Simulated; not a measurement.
## BF$_{3}$: geometry relaxation

The run: geometry relaxation of BF$_{3}$. Method and program: RKS PBE0-D4/def2-TZVP.

Figures and captions count atoms from 1; the log counts them from 0 in places.

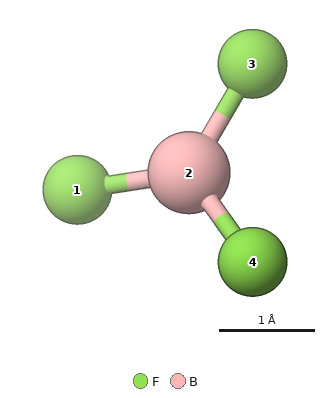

The starting structure (ball-and-stick view, seen at a tilt; atoms are numbered from 1 in the order of the input).

**The input**
```yaml
crystal:
  periodic: [false, false, false]
  atoms:
    - {symbol: F, position_ang: [-0.122076, -0.007443, 1.930194]}
    - {symbol: B, position_ang: [-0.041098, -0.003235, 0.650621]}
    - {symbol: F, position_ang: [-0.086083, 1.108948, -0.080100]}
    - {symbol: F, position_ang: [0.096096, -1.110036, -0.076325]}
basis:
  gaussian: {orbitals: def2-TZVP}
hamiltonian: {xc: pbe0, dispersion: d4}
relax: {f_tol: 0.005, max_steps: 200}
```

Launch command:
```bash
dft run in.yaml --threads 4 --pin off --events-out ev --progress --plain --max-ram 9574MiB
```

**The program's output**
```
Functional definition: PBE0
  name "PBE0"
  cite "Adamo & Barone, J. Chem. Phys. 110, 6158 (1999) doi:10.1063/1.478522"
  cite "Perdew, Burke & Ernzerhof, Phys. Rev. Lett. 77, 3865 (1996) doi:10.1103/PhysRevLett.77.3865"
  parent pbe
  parameter a = 0.25
  parameter kappa = 0.804
  parameter beta = 0.06672455060314922
  exchange = (1 - a)*pbe_x(kappa = kappa, mu = beta*pi^2/3) + a*exact_x
  correlation = pbe_c(beta = beta)
637 factors; their error is unknown
mean field evaluation 1: about -8824.4496 eV, gradient 4.5e1 eV
mean field evaluation 2: about -8822.3675 eV, gradient 6.1e1 eV
mean field evaluation 4: about -8826.9803 eV, gradient 8.1e-1 eV
mean field evaluation 8: about -8827.0187 eV, gradient 9.7e-3 eV
mean field -8827.01873593 eV, -324.3869553772 hartree, gradient 5.5e-5 eV, S^2 0.000000; 0 other end points of the search recorded, 0 dependent functions left out
the calculation of the forces begins
reference -8827.01875924 eV, -324.3869562337 hartree; 16, 16 occupied and 108, 108 virtual orbitals, 637 factors
relax step   1: F+E_penalty+E_count = -8827.05169743 eV  Δ(F+E_penalty+E_count) = +0.000e0 eV  max|allowed force component| = 2.757e0 eV/Å  Δτ_max = 0.0000 Å  (24 SCF iters, accepted)
these checks for a lower state are left out or cut short: starts, cluster_reference, orbital_swaps, neighbouring_geometries, increment
637 factors; their error is unknown
mean field evaluation 16: about -8827.0268 eV, gradient 1.2e-2 eV
mean field -8827.06463065 eV, -324.3886419770 hartree, gradient 1.2e-5 eV, S^2 0.000000; 0 other end points of the search recorded, 0 dependent functions left out
the calculation of the forces begins
reference -8827.06465392 eV, -324.3886428321 hartree; 16, 16 occupied and 108, 108 virtual orbitals, 637 factors
relax step   2: F+E_penalty+E_count = -8827.09759629 eV  Δ(F+E_penalty+E_count) = -4.590e-2 eV  max|allowed force component| = 1.596e0 eV/Å  Δτ_max = 0.0168 Å  (28 SCF iters, accepted)
these checks for a lower state are left out or cut short: starts, cluster_reference, orbital_swaps, neighbouring_geometries, increment
637 factors; their error is unknown
mean field -8827.09214030 eV, -324.3896529379 hartree, gradient 1.1e-5 eV, S^2 0.000000; 0 other end points of the search recorded, 0 dependent functions left out
the calculation of the forces begins
reference -8827.09216356 eV, -324.3896537930 hartree; 16, 16 occupied and 108, 108 virtual orbitals, 637 factors
relax step   3: F+E_penalty+E_count = -8827.12511756 eV  Δ(F+E_penalty+E_count) = -2.752e-2 eV  max|allowed force component| = 9.205e-2 eV/Å  Δτ_max = 0.0274 Å  (25 SCF iters, accepted)
these checks for a lower state are left out or cut short: starts, cluster_reference, orbital_swaps, neighbouring_geometries, increment
637 factors; their error is unknown
mean field evaluation 32: about -8827.0924 eV, gradient 1.6e-1 eV
mean field -8827.09240385 eV, -324.3896626234 hartree, gradient 1.3e-5 eV, S^2 0.000000; 0 other end points of the search recorded, 0 dependent functions left out
the calculation of the forces begins
reference -8827.09242711 eV, -324.3896634781 hartree; 16, 16 occupied and 108, 108 virtual orbitals, 637 factors
relax step   4: F+E_penalty+E_count = -8827.12537561 eV  Δ(F+E_penalty+E_count) = -2.580e-4 eV  max|allowed force component| = 1.881e-3 eV/Å  Δτ_max = 0.0020 Å  (29 SCF iters, accepted)
```

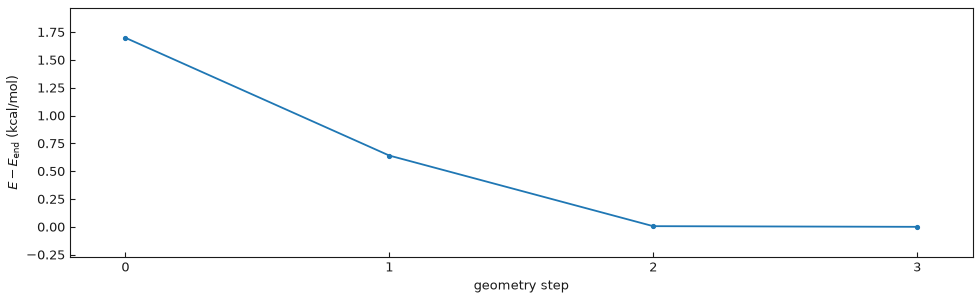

Progress of the relaxation, step by step (the first geometry is step 0 here and step 1 in the log).

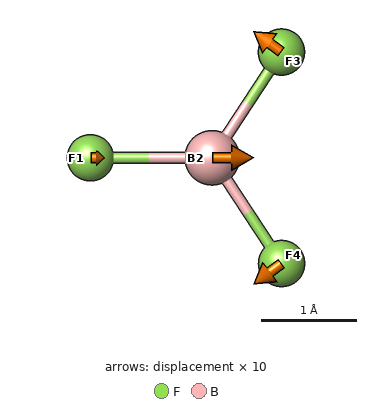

The starting structure with the displacements as orange arrows, magnified 10 times (ball-and-stick view, seen on its broad side). The two geometries are laid on each other by the best rigid fit. The energy falls by 1.70 kcal/mol in 3 geometry steps. The largest force component goes from 2.8 to 0.0019 eV/Å. B2 moves most after the best rigid fit: 0.045 Å. Largest moves by element: B 0.045 Å, F 0.037 Å. Distances before and after: F1–B2 1.282 → 1.311 Å, B2–F3 1.332 → 1.311 Å. Among the angles that change: F3–B2–F4 113.5° → 120.0°, F1–B2–F3 123.3° → 120.0°. (Atoms are counted from 1 in the order of the input.)

```
637 factors; their error is unknown
mean field -8827.09240385 eV, -324.3896626234 hartree, gradient 2.5e-5 eV, S^2 0.000000; 1 other end points of the search recorded, 0 dependent functions left out
the calculation of the forces begins
reference -8827.09242711 eV, -324.3896634781 hartree; 16, 16 occupied and 108, 108 virtual orbitals, 637 factors
Total energy: -8827.12539886 eV, -324.3908751677 hartree
Atom 0 at    -0.121085    -0.007474     1.914632 Å, force    -0.000040     0.000001     0.000630 eV/Å
Atom 1 at    -0.038291    -0.002942     0.606102 Å, force    -0.000057     0.000006     0.000893 eV/Å
Atom 2 at    -0.089799     1.130972    -0.050131 Å, force    -0.000106     0.001875    -0.000760 eV/Å
Atom 3 at     0.096014    -1.132323    -0.046213 Å, force     0.000203    -0.001881    -0.000763 eV/Å
Dipole moment:     0.000001    -0.000000    -0.000008 e Å
```

**Trajectory as extended XYZ (Å, eV, eV/Å), 4 frames, from step=1 to step=4**
```
4
Properties=species:S:1:pos:R:3:forces:R:3 step=1 energy=-8827.05170
F    -0.1221   -0.0074    1.9302   -0.0640  -0.0048   1.0134
B    -0.0411   -0.0032    0.6506    0.1737   0.0183  -2.7567
F    -0.0861    1.1089   -0.0801   -0.0373  -0.2218   0.8734
F     0.0961   -1.1100   -0.0763   -0.0724   0.2083   0.8698
4
Properties=species:S:1:pos:R:3:forces:R:3 step=2 energy=-8827.09760
F    -0.1218   -0.0074    1.9258   -0.0330  -0.0030   0.5226
B    -0.0400   -0.0031    0.6338    0.1005   0.0111  -1.5960
F    -0.0873    1.1160   -0.0695   -0.0250  -0.1110   0.5374
F     0.0960   -1.1172   -0.0657   -0.0425   0.1029   0.5359
4
Properties=species:S:1:pos:R:3:forces:R:3 step=3 energy=-8827.12512
F    -0.1210   -0.0075    1.9134   -0.0056  -0.0003   0.0878
B    -0.0383   -0.0029    0.6065    0.0004   0.0002  -0.0052
F    -0.0897    1.1290   -0.0498   -0.0050   0.0920  -0.0414
F     0.0958   -1.1303   -0.0458    0.0102  -0.0920  -0.0412
4
Properties=species:S:1:pos:R:3:forces:R:3 step=4 energy=-8827.12538
F    -0.1211   -0.0075    1.9146    0.0000   0.0000   0.0006
B    -0.0383   -0.0029    0.6061   -0.0001   0.0000   0.0009
F    -0.0898    1.1310   -0.0501   -0.0001   0.0019  -0.0008
F     0.0960   -1.1323   -0.0462    0.0002  -0.0019  -0.0008
```

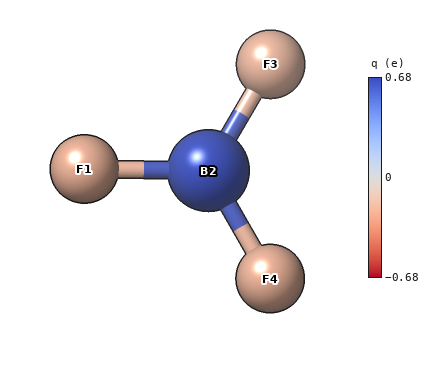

Mulliken charges, as the colour of each atom (ball-and-stick view, seen on its broad side; atoms are numbered from 1 in the order of the input; Mulliken charges depend strongly on the basis). By element: F −0.22 and B +0.65 e.

**Summary**

| quantity | value |
| --- | --- |
| outcome | converged |
| total energy | −8827.1254 eV |
| mean-field energy | −8827.0924 eV |
| dispersion energy | −0.0330 eV |
| SCF solution under orbital rotations | stable |
| largest force (length of the vector) at the end | 0.002 eV/Å |
| dipole moment | 0.00 D |
| hardware | 4 threads of Arm Neoverse V2, 23 GiB of memory available, shared host |
| wall time | 2.6 s (CPU time 9.3 s) |
| peak memory | 0.45 GiB |
